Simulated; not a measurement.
# CaC2 (C2/m): the host for defect calculations, part 2 of 2

Aim: the runs on the perfect crystal CaC2 (C2/m) that a defect calculation needs first.

Plane-wave PAW DFT, PBEsol; single point of the host's primitive cell on a dense mesh (the session's first sound run).

So far: The starting structure; Primitive cell on a dense mesh; Self-consistent run; Defect free supercell relaxed from its symmetric sites.

## Step 5: Defect free supercell relaxed from displaced atoms

This step: plane-wave PAW DFT, PBEsol; relaxation of the defect-free supercell from random displacements, a test of the host's stability.

pristine.rattled/input.yaml reads:

```yaml
crystal:
  lattice:
    - [-9.2057208918, 3.7776557817, 7.0250657923]
    - [4.9358959638, -3.7776557817, 7.0311903284]
    - [9.2057208918, 3.7776557817, -7.0250657923]
  atoms:
    - { symbol: Ca, position: [0.1266910306, 0.0263348048, 0.3996437742] }
    - { symbol: Ca, position: [0.1266910306, 0.5263348048, 0.8996437742] }
    - { symbol: Ca, position: [0.3766910306, 0.2763348048, 0.8996437742] }
    - { symbol: Ca, position: [0.3766910306, 0.7763348048, 0.3996437742] }
    - { symbol: Ca, position: [0.6266910306, 0.0263348048, 0.8996437742] }
    - { symbol: Ca, position: [0.6266910306, 0.5263348048, 0.3996437742] }
    - { symbol: Ca, position: [0.8766910306, 0.2763348048, 0.3996437742] }
    - { symbol: Ca, position: [0.8766910306, 0.7763348048, 0.8996437742] }
    - { symbol: Ca, position: [0.1233089694, 0.2236651952, 0.1003562258] }
    - { symbol: Ca, position: [0.1233089694, 0.7236651952, 0.6003562258] }
    - { symbol: Ca, position: [0.3733089694, 0.4736651952, 0.6003562258] }
    - { symbol: Ca, position: [0.3733089694, 0.9736651952, 0.1003562258] }
    - { symbol: Ca, position: [0.6233089694, 0.2236651952, 0.6003562258] }
    - { symbol: Ca, position: [0.6233089694, 0.7236651952, 0.1003562258] }
    - { symbol: Ca, position: [0.8733089694, 0.4736651952, 0.1003562258] }
    - { symbol: Ca, position: [0.8733089694, 0.9736651952, 0.6003562258] }
    - { symbol: C, position: [0.0326918865, 0.0728193956, 0.540127509] }
    - { symbol: C, position: [0.0326918865, 0.5728193956, 0.040127509] }
    - { symbol: C, position: [0.2826918865, 0.3228193956, 0.040127509] }
    - { symbol: C, position: [0.2826918865, 0.8228193956, 0.540127509] }
    - { symbol: C, position: [0.5326918865, 0.0728193956, 0.040127509] }
    - { symbol: C, position: [0.5326918865, 0.5728193956, 0.540127509] }
    - { symbol: C, position: [0.7826918865, 0.3228193956, 0.540127509] }
    - { symbol: C, position: [0.7826918865, 0.8228193956, 0.040127509] }
    - { symbol: C, position: [0.2173081135, 0.1771806044, 0.959872491] }
    - { symbol: C, position: [0.2173081135, 0.6771806044, 0.459872491] }
    - { symbol: C, position: [0.4673081135, 0.4271806044, 0.459872491] }
    - { symbol: C, position: [0.4673081135, 0.9271806044, 0.959872491] }
    - { symbol: C, position: [0.7173081135, 0.1771806044, 0.459872491] }
    - { symbol: C, position: [0.7173081135, 0.6771806044, 0.959872491] }
    - { symbol: C, position: [0.9673081135, 0.4271806044, 0.959872491] }
    - { symbol: C, position: [0.9673081135, 0.9271806044, 0.459872491] }
    - { symbol: C, position: [0.029491356, 0.2549288664, 0.2254375104] }
    - { symbol: C, position: [0.029491356, 0.7549288664, 0.7254375104] }
    - { symbol: C, position: [0.279491356, 0.0049288664, 0.2254375104] }
    - { symbol: C, position: [0.279491356, 0.5049288664, 0.7254375104] }
    - { symbol: C, position: [0.529491356, 0.2549288664, 0.7254375104] }
    - { symbol: C, position: [0.529491356, 0.7549288664, 0.2254375104] }
    - { symbol: C, position: [0.779491356, 0.0049288664, 0.7254375104] }
    - { symbol: C, position: [0.779491356, 0.5049288664, 0.2254375104] }
    - { symbol: C, position: [0.220508644, 0.4950711336, 0.7745624896] }
    - { symbol: C, position: [0.220508644, 0.9950711336, 0.2745624896] }
    - { symbol: C, position: [0.470508644, 0.2450711336, 0.7745624896] }
    - { symbol: C, position: [0.470508644, 0.7450711336, 0.2745624896] }
    - { symbol: C, position: [0.720508644, 0.4950711336, 0.2745624896] }
    - { symbol: C, position: [0.720508644, 0.9950711336, 0.7745624896] }
    - { symbol: C, position: [0.970508644, 0.2450711336, 0.2745624896] }
    - { symbol: C, position: [0.970508644, 0.7450711336, 0.7745624896] }
basis:
  ecutwfc: 420
  xc_grid: 2
hamiltonian:
  xc: pbesol
kpoints:
  mp_grid: { grid: [1, 1, 1] }
scf:
  occupations: { method: fermi_dirac, width: 0.01 }
  max_iter: 80
output:
  forces: true
relax:
  f_tol: 0.01
  max_steps: 120
  random_displacement: { amplitude: 0.08, seed: 57 }
checkpoint:
  write: "../pristine.rattled.run"
  compress: false
  write_wavefunctions: false
  write_every: 100000
```

On the command line:

```sh
$ dft run input.yaml --threads 4 --pin off --max-ram 7536MiB --backend cpu --events-out ev --progress --plain --runs-dir out
```

Numbers of over 12 decimals in the logs are rounded to 6 here.

Output:

```text
[...]
Crystal: 48 atoms, lattice volume = 751.014 Å³
Basis set: ecut = 420 eV, 14701 PW (Γ), exchange–correlation on 180×128×180 points (8 copies of the dense FFT grid, shifted against one another)
Bands: 192, of which v1, the nominal top of the filled ones, is band 144 counted from 1 (143 counted from 0)
Symmetry: 1 space group operations
k-points: 1
[...]
SCF iter   1: F=—  HF=-36584.855093 eV  |F-HF|=—  |Δ(HF+E_count)|=         —  Δρ=6.63e-3  dr2=3.44e-1  ethr=1.77e-3  ⟨swp⟩=6.0  Hψ=758  notcnv=0  defer=22
[...]
SCF iter   6: F=-36584.775564 eV  HF=-36584.775564 eV  |F-HF|=9.49e-8  |Δ(HF+E_count)|=   3.85e-6  Δρ=8.89e-6  dr2=7.26e-7  ethr=8.68e-10  ⟨swp⟩=4.0  Hψ=548  notcnv=0
SCF 1 converged in 6 iterations: F = -36584.775564 eV  dr2 = 7.26e-7
[...]
relax step   1: F+E_penalty+E_count = -36584.77556430 eV  Δ(F+E_penalty+E_count) = +0.000e0 eV  max|allowed force component| = 9.538e0 eV/Å  Δτ_max = 0.0000 Å  (6 SCF iters, dr2 threshold 2.50e-6 eV, accepted)
[...]
relax step   2: F+E_penalty+E_count = -36589.37960572 eV  Δ(F+E_penalty+E_count) = -4.604e0 eV  max|allowed force component| = 1.778e0 eV/Å  Δτ_max = 0.1921 Å  (7 SCF iters, dr2 threshold 1.00e-4 eV, accepted)
relax step   3: F+E_penalty+E_count = -36590.06728940 eV  Δ(F+E_penalty+E_count) = -6.877e-1 eV  max|allowed force component| = 2.398e-2 eV/Å  Δτ_max = 0.1085 Å  (6 SCF iters, dr2 threshold 1.00e-4 eV, accepted)
relax step   4: F+E_penalty+E_count = -36590.06731755 eV  Δ(F+E_penalty+E_count) = -2.815e-5 eV  max|allowed force component| = 2.409e-2 eV/Å  Δτ_max = 0.0000 Å  (5 SCF iters, accepted)
SCF iter   1: F=—  HF=-36590.068882 eV  |F-HF|=—  |Δ(HF+E_count)|=         —  Δρ=9.31e-4  dr2=3.30e-3  ethr=1.06e-5  ⟨swp⟩=4.0  Hψ=356  notcnv=0  defer=43
[...]
SCF iter   7: F=-36590.067950 eV  HF=-36590.067950 eV  |F-HF|=2.53e-9  |Δ(HF+E_count)|=   2.02e-9  Δρ=1.56e-6  dr2=1.70e-8  ethr=3.47e-11  ⟨swp⟩=4.0  Hψ=531  notcnv=0
SCF 5 converged in 7 iterations: F = -36590.067950 eV  dr2 = 1.70e-8
relax step   5: F+E_penalty+E_count = -36590.06794956 eV  Δ(F+E_penalty+E_count) = -6.320e-4 eV  max|allowed force component| = 1.723e-3 eV/Å  Δτ_max = 0.0082 Å  (7 SCF iters, accepted)
SCF converged after 7 iterations
Free energy (F): -36590.067950 eV
[...]
Internal energy: -36590.067950 eV  (E = F + TS)
E sigma→0 (E₀):  -36590.067950 eV
Fermi energy:    5.933408 eV
[...]
--- Forces (eV/Å), atoms counted from 1 ---
  atom   1  Ca     0.00051825    -0.00046944    -0.00078392
  atom   2  Ca    -0.00022239     0.00026361    -0.00061402
  atom   3  Ca     0.00006392     0.00022711    -0.00131185
  atom   4  Ca    -0.00027332    -0.00052178    -0.00068409
  atom   5  Ca     0.00033660     0.00139926    -0.00018905
  atom   6  Ca    -0.00041772     0.00004164    -0.00138010
  atom   7  Ca     0.00007193     0.00034403    -0.00172174
  atom   8  Ca     0.00019701    -0.00064278    -0.00064322
  atom   9  Ca    -0.00064908    -0.00050830     0.00055456
  atom  10  Ca     0.00034655     0.00070255     0.00045339
  atom  11  Ca    -0.00014972    -0.00023952     0.00046875
  atom  12  Ca    -0.00033953    -0.00001949     0.00067351
  atom  13  Ca    -0.00038633     0.00000087     0.00103162
  atom  14  Ca    -0.00033965     0.00031672     0.00075030
  atom  15  Ca    -0.00026909    -0.00007092     0.00083177
  atom  16  Ca     0.00000921    -0.00006665     0.00067971
  atom  17  C     -0.00017255     0.00061439    -0.00076987
  atom  18  C     -0.00033174     0.00052448     0.00014715
  atom  19  C     -0.00013462     0.00018948    -0.00075281
  atom  20  C     -0.00004267    -0.00036996     0.00093939
  atom  21  C     -0.00043830    -0.00015609    -0.00029079
  atom  22  C      0.00085811    -0.00048234    -0.00007108
  atom  23  C     -0.00001896     0.00033704    -0.00022086
  atom  24  C      0.00111223     0.00018926    -0.00105975
  atom  25  C      0.00067614    -0.00016223    -0.00022781
  atom  26  C     -0.00039806    -0.00008925    -0.00018867
  atom  27  C      0.00070707    -0.00040025    -0.00065758
  atom  28  C      0.00023438    -0.00045646     0.00036306
  atom  29  C     -0.00005670    -0.00044901     0.00054893
  atom  30  C     -0.00008146     0.00045623     0.00022346
  atom  31  C      0.00031748    -0.00065338     0.00076232
  atom  32  C     -0.00075868     0.00040989     0.00017515
  atom  33  C      0.00049096    -0.00000932     0.00092584
  atom  34  C      0.00046765     0.00021798    -0.00042231
  atom  35  C      0.00091691     0.00041634    -0.00033458
  atom  36  C      0.00095263    -0.00033818     0.00022776
  atom  37  C     -0.00070530     0.00099656    -0.00011478
  atom  38  C      0.00037787    -0.00060129     0.00052052
  atom  39  C     -0.00051880     0.00046137     0.00021293
  atom  40  C     -0.00019033     0.00005444     0.00028690
  atom  41  C     -0.00058971    -0.00066696     0.00030570
  atom  42  C     -0.00067521    -0.00094109     0.00092571
  atom  43  C     -0.00114992     0.00013360    -0.00012335
  atom  44  C      0.00018245     0.00046844    -0.00041575
  atom  45  C     -0.00098675     0.00062620     0.00027264
  atom  46  C      0.00110075    -0.00007467     0.00061447
  atom  47  C      0.00057053    -0.00092351    -0.00031362
  atom  48  C     -0.00023433    -0.00007195     0.00043532
  max |Σ_I F_I| component: 3.93e-5 eV/Å
--- Relaxed structure (5 steps of the walk, 5 accepted, 0 SCFs on fresh bases) ---
  F+E_penalty+E_count = -36590.06794956 eV   max|allowed force component| = 1.723e-3 eV/Å
  atoms:
    - { symbol: Ca, position: [0.128023, 0.028507, 0.401076] }
    - { symbol: Ca, position: [0.127997, 0.528554, 0.901090] }
    - { symbol: Ca, position: [0.378011, 0.278587, 0.901081] }
    - { symbol: Ca, position: [0.378015, 0.778472, 0.401106] }
    - { symbol: Ca, position: [0.627967, 0.028498, 0.901027] }
    - { symbol: Ca, position: [0.628026, 0.528591, 0.401106] }
    - { symbol: Ca, position: [0.878033, 0.278618, 0.401079] }
    - { symbol: Ca, position: [0.878056, 0.778501, 0.901123] }
    - { symbol: Ca, position: [0.124059, 0.224112, 0.100721] }
    - { symbol: Ca, position: [0.123993, 0.724200, 0.600692] }
    - { symbol: Ca, position: [0.374007, 0.474126, 0.600697] }
    - { symbol: Ca, position: [0.374042, 0.974185, 0.100724] }
    - { symbol: Ca, position: [0.624019, 0.224104, 0.600719] }
    - { symbol: Ca, position: [0.624000, 0.724190, 0.100697] }
    - { symbol: Ca, position: [0.873986, 0.474112, 0.100707] }
    - { symbol: Ca, position: [0.874043, 0.974187, 0.600716] }
    - { symbol: C, position: [0.033714, 0.074245, 0.540964] }
    - { symbol: C, position: [0.033693, 0.574103, 0.040993] }
    - { symbol: C, position: [0.283743, 0.324208, 0.040996] }
    - { symbol: C, position: [0.283701, 0.824124, 0.541011] }
    - { symbol: C, position: [0.533755, 0.074215, 0.041019] }
    - { symbol: C, position: [0.533779, 0.574123, 0.541026] }
    - { symbol: C, position: [0.783724, 0.324198, 0.540982] }
    - { symbol: C, position: [0.783739, 0.824152, 0.040965] }
    - { symbol: C, position: [0.218343, 0.178554, 0.960801] }
    - { symbol: C, position: [0.218273, 0.678473, 0.460778] }
    - { symbol: C, position: [0.468336, 0.428468, 0.460801] }
    - { symbol: C, position: [0.468318, 0.928557, 0.960807] }
    - { symbol: C, position: [0.718323, 0.178538, 0.460828] }
    - { symbol: C, position: [0.718270, 0.678489, 0.960766] }
    - { symbol: C, position: [0.968307, 0.428446, 0.960827] }
    - { symbol: C, position: [0.968281, 0.928586, 0.460773] }
    - { symbol: C, position: [0.030284, 0.255717, 0.226065] }
    - { symbol: C, position: [0.030293, 0.755889, 0.726108] }
    - { symbol: C, position: [0.280269, 0.005799, 0.226078] }
    - { symbol: C, position: [0.280275, 0.505823, 0.726094] }
    - { symbol: C, position: [0.530236, 0.255810, 0.726072] }
    - { symbol: C, position: [0.530312, 0.755857, 0.226138] }
    - { symbol: C, position: [0.780318, 0.005809, 0.726127] }
    - { symbol: C, position: [0.780275, 0.505856, 0.226118] }
    - { symbol: C, position: [0.221774, 0.496936, 0.775730] }
    - { symbol: C, position: [0.221815, 0.996776, 0.275750] }
    - { symbol: C, position: [0.471739, 0.246887, 0.775707] }
    - { symbol: C, position: [0.471713, 0.746870, 0.275667] }
    - { symbol: C, position: [0.721713, 0.496939, 0.275689] }
    - { symbol: C, position: [0.721680, 0.996749, 0.775611] }
    - { symbol: C, position: [0.971756, 0.246855, 0.275674] }
    - { symbol: C, position: [0.971770, 0.746852, 0.775710] }
```

The job ended after 6.2 s (4 threads of AMD EPYC 9R45, shared host; peak memory 0.98 GiB; 22 s of CPU time).

Relaxation path:

| step | energy less that of the first step (eV) | largest force component (eV/Å) |
| --- | --- | --- |
| 1 | 0.0000 | 9.5381 |
| 2 | -4.6040 | 1.7779 |
| 3 | -5.2917 | 0.0240 |
| 4 | -5.2918 | 0.0241 |
| 5 | -5.2924 | 0.0017 |

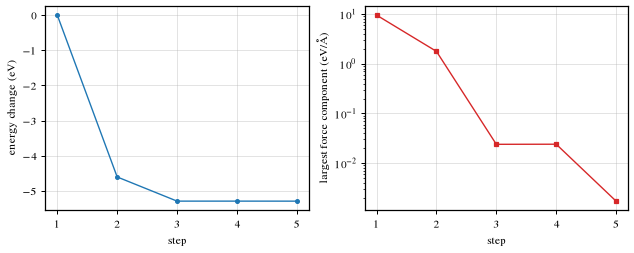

Energy and largest force along the relaxation.

The relaxation ends 110 meV an atom lower than the displaced start, with a largest force component of 0.0017 eV/Å.

## Step 6: Outcome

```yaml
supercell_relaxed_in_its_symmetry_less_the_displaced_and_relaxed_one: 0.000 eV
energy_an_atom_at_the_zone_centre_alone_less_that_on_the_dense_mesh: 0.009 eV
```

In words: Step 4: First to last step the energy falls by 0.003 eV; the largest move, 0.007 Å, is that of Ca4 and 15 other atoms alike. Step 5: The energy fell by 5.292 eV from the randomly displaced start; against the sites as typed, Ca7 ends farthest off, by 0.01 Å, once the mean shift is taken out. The displaced cell ends within 0.01 eV of the symmetric one relaxed in its symmetry, so no lower structure shows in this supercell. All at zero temperature.

[Logs are printed without paths, hosts, clocks, repeated set-up lines and the standing remarks that a program may print on its own settings, such as how far it seeks lower states.]

[Hosts, paths, dates, database ids (printed as entryN), source tags and the programs' standing remarks are cut or masked in the printed files.]

[Runs of the host that timed out are not shown.]

[For some hosts the program warned that the k-mesh of the response run may be too coarse for force constants and the static dielectric constant; such warnings are not always shown.]
